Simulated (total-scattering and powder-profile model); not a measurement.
# When intensities mislead: texture in Sr₃Cr₂O₈

Sr₃Cr₂O₈, trigonal, space group R3̄m (No. 166), with a = 5.562 Å and c = 20.221 Å. The lines were simulated for Cu Kα₁ and Kα₂ radiation, once for crystallites that point in all directions alike and once for a sample with a preferred orientation. Lines that stand closer than their width are drawn as one, and each pattern is scaled to its own strongest.

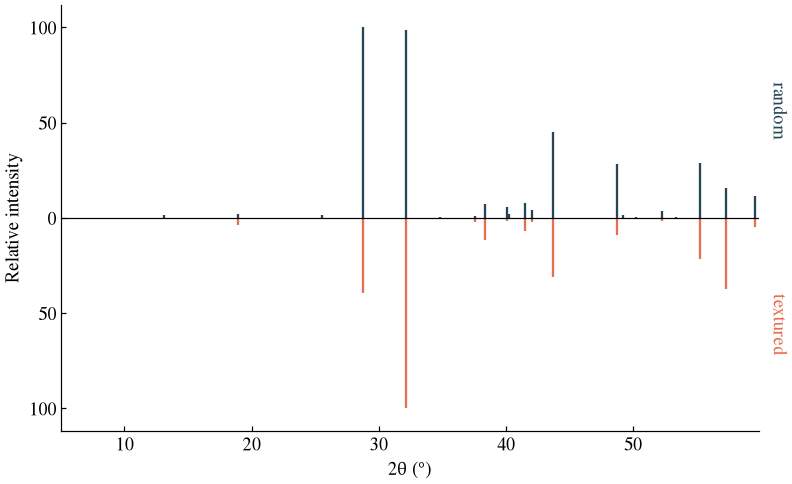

The clearest sign is the peak at 28.8°, (015): 100 % of the strongest in the random powder, 40 % in the textured one. The texture follows the March–Dollase function with parameter 0.5, under 1: crystallites lie mostly with (010) planes (on hexagonal axes) parallel to the sample's surface, as plates do, and reflections of planes near to them gain.
